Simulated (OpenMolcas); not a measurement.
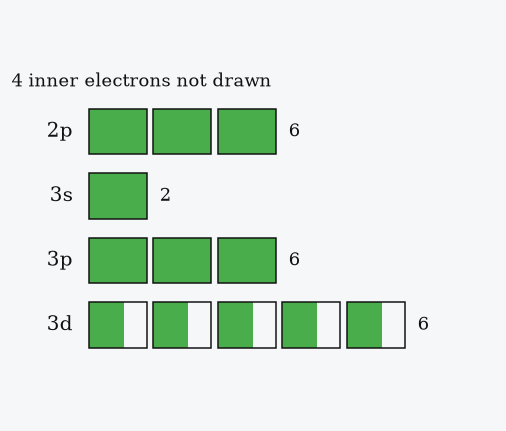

The outer shells of the leading configuration of the lowest level: a box for each of the 2l + 1 orbitals, shaded by the share of the shell that is filled, with the electron count at the right.

## Multiconfigurational calculation: Co³⁺ (part 1 of 2)

Co³⁺, among 6 point charges of −2 e at 1.87 Å, tetragonal octahedron (D4h), axial distortion 1.18, whose field is part of the energies. Computed at this level: state-averaged CASSCF, active space 6 electrons in the shell 3d, basis ANO-RCC-VDZP, DKH2 scalar Hamiltonian, spin-orbit coupling by RASSI with atomic mean-field integrals (OpenMolcas).

Input:
```
&GATEWAY
Coord
1

Co 0.0 0.0 0.0
Basis=ANO-RCC-VDZP
Group=XYZ
NoMove
AngMom=0.0 0.0 0.0
AMFI
XField
3 Angstrom 0
1.870000 0.000000 0.000000 -2.000000
0.000000 1.870000 0.000000 -2.000000
0.000000 0.000000 2.206600 -2.000000
&SEWARD
&RASSCF
FileOrb=start.orb
Symmetry=1
Spin=5
nActEl=6 0 0
Inactive=3 6
Ras2=5 0
CIRoot=5 5 1
SDav=5
CIMx=300
Iter=120 100
PrWF=0.3
OrbListing=Nothing
MaxOrb=0
>>> COPY $Project.JobIph JOB001
&RASSCF
FileOrb=start.orb
Symmetry=1
Spin=3
nActEl=6 0 0
Inactive=3 6
Ras2=5 0
CIRoot=45 45 1
SDav=45
CIMx=300
Iter=120 100
PrWF=0.3
OrbListing=Nothing
MaxOrb=0
>>> COPY $Project.JobIph JOB002
&RASSCF
FileOrb=start.orb
Symmetry=1
Spin=1
nActEl=6 0 0
Inactive=3 6
Ras2=5 0
CIRoot=50 50 1
SDav=50
CIMx=300
Iter=120 100
PrWF=0.3
OrbListing=Nothing
MaxOrb=0
>>> COPY $Project.JobIph JOB003
&RASSI
NrOfJobIphs=3 5 45 50
1 2 3 4 5
1 2 3 4 5 6 7 8 9 10 11 12 13 14 15 16 17 18 19 20 21 22 23 24 25 26 27
28 29 30 31 32 33 34 35 36 37 38 39 40 41 42 43 44 45
1 2 3 4 5 6 7 8 9 10 11 12 13 14 15 16 17 18 19 20 21 22 23 24 25 26 27
28 29 30 31 32 33 34 35 36 37 38 39 40 41 42 43 44 45 46 47 48 49 50
IphNames
JOB001
JOB002
JOB003
EJob
SpinOrbit
DIPRint=1.0
SOCoupling=1000.0
Subsets=2
Property=9
'ANGMOM' 1 'ANGMOM' 2 'ANGMOM' 3 'MLTPL  1' 1 'MLTPL  1' 2 'MLTPL  1' 3
'AMFI' 1 'AMFI' 2 'AMFI' 3
SOProperty=3
'ANGMOM' 1 'ANGMOM' 2 'ANGMOM' 3
```

The file start.orb holds starting orbitals from an earlier step. A driver script formed the levels outside the program, from RASSI's spin-orbit matrix and the active-space energies, averaged over the components of each term or state.

Run as:
```bash
OMP_NUM_THREADS=1 MOLCAS_MEM=1689 MOLCAS_PROJECT=a pymolcas a.inp > a.log  # once for each step of the input, in one work folder
```

Output (extracts):
```
--- SEWARD ---
Basis set label: CO.ANO-RCC...5S4P2D1F.

      Electronic valence basis set:
      ------------------
      Associated Effective Charge  27.000000 au
      Associated Actual Charge     27.000000 au
      Nuclear Model: Point charge

      Shell  nPrim  nBasis  Cartesian Spherical Contaminant
         s      21       5        X
         p      15       4        X
         d      10       2                 X
         f       6       1                 X
                  Relativistic Douglas-Kroll-Hess integrals:
                    - DKH order of Hamiltonian: 2
                    - DKH order of Properties : 0
                  Atomic mean-field integrals
--- RASSCF ---
Wave function specifications:
      -----------------------------

      Number of closed shell electrons          18
      Number of electrons in active shells       6
      Max number of holes in RAS1 space          0
      Max nr of electrons in RAS3 space          0
      Number of inactive orbitals                9
      Number of active orbitals                  5
      Number of secondary orbitals              20
      Spin quantum number                      2.0
      State symmetry                             1
Orbital specifications:
      -----------------------

      Symmetry species                           1   2
                                                ag  au
      Frozen orbitals                            0   0
      Inactive orbitals                          3   6
      Active orbitals                            5   0
      RAS1 orbitals                              0   0
      RAS2 orbitals                              5   0
      RAS3 orbitals                              0   0
      Secondary orbitals                         7  13
      Deleted orbitals                           0   0
      Number of basis functions                 15  19
      Number of CSFs                             5
      Number of root(s) required                 5
      Iter CI   SX   CI       RASSCF       Energy    max ROT     max BLB   max BLB  Level Ln srch  Step   QN
          iter iter root      energy       change     param      element    value   shift minimum  type update
 Nr of preliminary CI iterations:   1
      Total energies have been shifted. Add                -1000.00 au
        1   1    7    0  -399.18799374    0.00E+00  -1.64E-01*   8  15 1  5.29E-01*  0.33   0.00    SX    NO
        2   1    7    0  -399.48689575   -2.99E-01* -3.54E-02    6  12 2  3.03E-01*  0.75   0.00    SX    NO
        3   1    7    0  -399.51651621   -2.96E-02*  1.64E-02    8  15 1  4.80E-02*  0.61   0.00    SX    NO
        4   1    6    0  -399.51906695   -2.55E-03*  8.12E-03    6  12 2  2.86E-02*  0.65   0.00    SX    NO
        5   1    6    0  -399.51943178   -3.65E-04* -5.04E-03    5  11 2 -6.95E-03*  0.64   0.81    QN   YES
        6   1    6    0  -399.51950305   -7.13E-05* -1.02E-02    6  10 1  2.88E-03*  0.64   1.71    QN   YES
        7   1    6    0  -399.51954719   -4.41E-05*  8.68E-03    6  10 1  1.48E-03*  0.64   1.56    QN   YES
        8   1    6    0  -399.51956357   -1.64E-05*  2.97E-03    8  15 1 -1.31E-03*  0.64   1.34    QN   YES
        9   1    5    0  -399.51956633   -2.76E-06* -3.21E-04    8  15 1 -4.22E-04*  0.64   1.22    QN   YES
       10   1    4    0  -399.51956658   -2.53E-07*  1.01E-04    6   9 1  1.06E-04*  0.64   1.19    QN   YES
       11   1    4    0  -399.51956660   -1.65E-08*  2.21E-05    6   9 1  2.26E-05   0.64   1.17    QN   YES
       12   1    4    0  -399.51956660   -1.04E-09  -5.15E-06    8  15 1  7.95E-06   0.64   1.22    QN   YES
      Convergence after 12 iterations
       13   1    4    0  -399.51956660   -7.55E-11  -5.15E-06    8  15 1  1.19E-06   0.64   1.22    QN   YES
      Natural orbitals and occupation numbers for root  1
      sym 1:   1.000000   2.000000   1.000000   1.000000   1.000000
      Natural orbitals and occupation numbers for root  2
      sym 1:   1.000000   1.000000   1.000000   2.000000   1.000000
      Natural orbitals and occupation numbers for root  3
      sym 1:   1.000000   1.000000   2.000000   1.000000   1.000000
::    RASSCF root number  1 Total energy:  -1399.53204316
::    RASSCF root number  2 Total energy:  -1399.53204316
::    RASSCF root number  3 Total energy:  -1399.52364267
::    RASSCF root number  4 Total energy:  -1399.51639464
::    RASSCF root number  5 Total energy:  -1399.49370937
--- RASSCF ---
Wave function specifications:
      -----------------------------

      Number of closed shell electrons          18
      Number of electrons in active shells       6
      Max number of holes in RAS1 space          0
      Max nr of electrons in RAS3 space          0
      Number of inactive orbitals                9
      Number of active orbitals                  5
      Number of secondary orbitals              20
      Spin quantum number                      1.0
      State symmetry                             1
Orbital specifications:
      -----------------------

      Symmetry species                           1   2
                                                ag  au
      Frozen orbitals                            0   0
      Inactive orbitals                          3   6
      Active orbitals                            5   0
      RAS1 orbitals                              0   0
      RAS2 orbitals                              5   0
      RAS3 orbitals                              0   0
      Secondary orbitals                         7  13
      Deleted orbitals                           0   0
      Number of basis functions                 15  19
      Number of CSFs                            45
      Number of root(s) required                45
      Iter CI   SX   CI       RASSCF       Energy    max ROT     max BLB   max BLB  Level Ln srch  Step   QN
          iter iter root      energy       change     param      element    value   shift minimum  type update
 Nr of preliminary CI iterations:   1
      Total energies have been shifted. Add                -1000.00 au
        1   1    6    0  -399.34075593    0.00E+00   7.67E-03    8  15 1 -2.22E-02*  0.63   0.00    SX    NO
        2   1    6    0  -399.34152726   -7.71E-04*  3.83E-03    6  10 2 -1.61E-02*  0.61   0.00    SX    NO
        3   1    6    0  -399.34162311   -9.58E-05* -4.03E-03    6  10 1  2.32E-03*  0.62   0.00    SX    NO
        4   1    6    0  -399.34164826   -2.52E-05* -3.20E-03    6  10 2 -1.88E-03*  0.61   0.00    SX    NO
        5   1    6    0  -399.34166211   -1.38E-05* -1.47E-02    6  10 1  1.65E-03*  0.61   2.50    QN   YES
        6   1    6    0  -399.34169564   -3.35E-05*  5.80E-03    4  12 2  2.19E-03*  0.61   1.33    QN   YES
        7   1    5    0  -399.34170036   -4.72E-06*  5.34E-04    6  10 2  8.94E-04*  0.61   1.16    QN   YES
        8   1    5    0  -399.34170068   -3.20E-07*  1.09E-04    6  10 2  1.60E-04*  0.61   1.20    QN   YES
        9   1    4    0  -399.34170070   -1.81E-08* -2.31E-05    6   9 1  1.35E-05   0.61   1.07    QN   YES
       10   1    4    0  -399.34170070   -3.44E-10  -5.86E-06    6   9 1  5.64E-06   0.61   1.35    QN   YES
      Convergence after 10 iterations
       11   1    4    0  -399.34170070   -5.37E-11  -5.86E-06    6   9 1  1.07E-06   0.61   1.35    QN   YES
      Natural orbitals and occupation numbers for root  1
      sym 1:   1.788212   1.145925   1.815765   0.291374   0.958725
      Natural orbitals and occupation numbers for root  2
      sym 1:   1.788212   0.291374   0.958725   1.815765   1.145925
      Natural orbitals and occupation numbers for root  3
      sym 1:   1.555202   0.506868   1.037501   1.555202   1.345227
::    RASSCF root number  1 Total energy:  -1399.42172933
::    RASSCF root number  2 Total energy:  -1399.42172933
::    RASSCF root number  3 Total energy:  -1399.41526510
::    RASSCF root number  4 Total energy:  -1399.41461676
::    RASSCF root number  5 Total energy:  -1399.41187842
::    RASSCF root number  6 Total energy:  -1399.41100847
::    RASSCF root number  7 Total energy:  -1399.41100847
::    RASSCF root number  8 Total energy:  -1399.40764925
::    RASSCF root number  9 Total energy:  -1399.40764925
::    RASSCF root number 10 Total energy:  -1399.40337433
::    RASSCF root number 11 Total energy:  -1399.40307883
::    RASSCF root number 12 Total energy:  -1399.39500767
::    RASSCF root number 13 Total energy:  -1399.39500767
::    RASSCF root number 14 Total energy:  -1399.39200452
::    RASSCF root number 15 Total energy:  -1399.39093053
::    RASSCF root number 16 Total energy:  -1399.38647891
::    RASSCF root number 17 Total energy:  -1399.38647891
::    RASSCF root number 18 Total energy:  -1399.38630557
::    RASSCF root number 19 Total energy:  -1399.38276682
::    RASSCF root number 20 Total energy:  -1399.38276682
::    RASSCF root number 21 Total energy:  -1399.37661917
::    RASSCF root number 22 Total energy:  -1399.37605977
::    RASSCF root number 23 Total energy:  -1399.37605977
::    RASSCF root number 24 Total energy:  -1399.37593156
::    RASSCF root number 25 Total energy:  -1399.37371147
::    RASSCF root number 26 Total energy:  -1399.36425465
::    RASSCF root number 27 Total energy:  -1399.36340182
::    RASSCF root number 28 Total energy:  -1399.36158513
::    RASSCF root number 29 Total energy:  -1399.35952959
::    RASSCF root number 30 Total energy:  -1399.35952959
--- RASSCF ---
Wave function specifications:
      -----------------------------

      Number of closed shell electrons          18
      Number of electrons in active shells       6
      Max number of holes in RAS1 space          0
      Max nr of electrons in RAS3 space          0
      Number of inactive orbitals                9
      Number of active orbitals                  5
      Number of secondary orbitals              20
      Spin quantum number                      0.0
      State symmetry                             1
Orbital specifications:
      -----------------------

      Symmetry species                           1   2
                                                ag  au
      Frozen orbitals                            0   0
      Inactive orbitals                          3   6
      Active orbitals                            5   0
      RAS1 orbitals                              0   0
      RAS2 orbitals                              5   0
      RAS3 orbitals                              0   0
      Secondary orbitals                         7  13
      Deleted orbitals                           0   0
      Number of basis functions                 15  19
      Number of CSFs                            50
      Number of root(s) required                50
      Iter CI   SX   CI       RASSCF       Energy    max ROT     max BLB   max BLB  Level Ln srch  Step   QN
          iter iter root      energy       change     param      element    value   shift minimum  type update
 Nr of preliminary CI iterations:   1
      Total energies have been shifted. Add                -1000.00 au
        1   1    6    0  -399.25327843    0.00E+00  -4.76E-03    6  13 1 -8.17E-03*  0.60   0.00    SX    NO
        2   1    6    0  -399.25348518   -2.07E-04*  2.77E-03    4  12 2 -8.36E-03*  0.59   0.00    SX    NO
        3   1    6    0  -399.25352143   -3.62E-05*  3.02E-03    6  10 1  1.68E-03*  0.59   0.00    SX    NO
        4   1    6    0  -399.25353723   -1.58E-05* -2.48E-03    6  10 1  1.38E-03*  0.59   0.00    SX    NO
        5   1    6    0  -399.25354831   -1.11E-05* -1.77E-02    6  10 1  1.28E-03*  0.59   2.50    QN   YES
        6   1    6    0  -399.25358796   -3.97E-05*  2.39E-03    4  12 2  1.30E-03*  0.59   1.12    QN   YES
        7   1    5    0  -399.25358908   -1.12E-06*  2.90E-05    4  12 2  3.53E-04*  0.58   1.12    QN   YES
        8   1    4    0  -399.25358914   -6.20E-08*  5.52E-05    4  12 2  3.60E-05   0.58   1.17    QN   YES
        9   1    4    0  -399.25358914   -2.05E-09   2.46E-06    4  12 2 -3.39E-06   0.58   1.04    QN   YES
      Convergence after  9 iterations
       10   1    4    0  -399.25358914   -2.59E-11   2.46E-06    6   9 1  1.20E-06   0.58   1.04    QN   YES
      Natural orbitals and occupation numbers for root  1
      sym 1:   1.882242   1.871835   0.136171   1.882242   0.227510
      Natural orbitals and occupation numbers for root  2
      sym 1:   1.089122   1.806187   0.997190   1.890625   0.216876
      Natural orbitals and occupation numbers for root  3
      sym 1:   1.890625   1.806187   0.216876   1.089122   0.997190
::    RASSCF root number  1 Total energy:  -1399.37270256
::    RASSCF root number  2 Total energy:  -1399.36595230
::    RASSCF root number  3 Total energy:  -1399.36595230
::    RASSCF root number  4 Total energy:  -1399.36044392
::    RASSCF root number  5 Total energy:  -1399.35746018
::    RASSCF root number  6 Total energy:  -1399.35589773
::    RASSCF root number  7 Total energy:  -1399.35421716
::    RASSCF root number  8 Total energy:  -1399.35421716
::    RASSCF root number  9 Total energy:  -1399.34905823
::    RASSCF root number 10 Total energy:  -1399.34500023
::    RASSCF root number 11 Total energy:  -1399.34398277
::    RASSCF root number 12 Total energy:  -1399.34337886
::    RASSCF root number 13 Total energy:  -1399.34337886
::    RASSCF root number 14 Total energy:  -1399.33630598
::    RASSCF root number 15 Total energy:  -1399.33135634
::    RASSCF root number 16 Total energy:  -1399.33006861
::    RASSCF root number 17 Total energy:  -1399.33006860
::    RASSCF root number 18 Total energy:  -1399.32839754
::    RASSCF root number 19 Total energy:  -1399.32608042
::    RASSCF root number 20 Total energy:  -1399.32471750
::    RASSCF root number 21 Total energy:  -1399.32349043
::    RASSCF root number 22 Total energy:  -1399.32349043
::    RASSCF root number 23 Total energy:  -1399.31049645
::    RASSCF root number 24 Total energy:  -1399.30540016
::    RASSCF root number 25 Total energy:  -1399.29297687
::    RASSCF root number 26 Total energy:  -1399.29297687
::    RASSCF root number 27 Total energy:  -1399.29082450
::    RASSCF root number 28 Total energy:  -1399.27111616
::    RASSCF root number 29 Total energy:  -1399.26962795
::    RASSCF root number 30 Total energy:  -1399.26962795
```

(Continued in part 2.) Outcome of the run: converged.

Cost: the OpenMolcas run behind this took 20 s of wall time on one thread (processor not recorded).
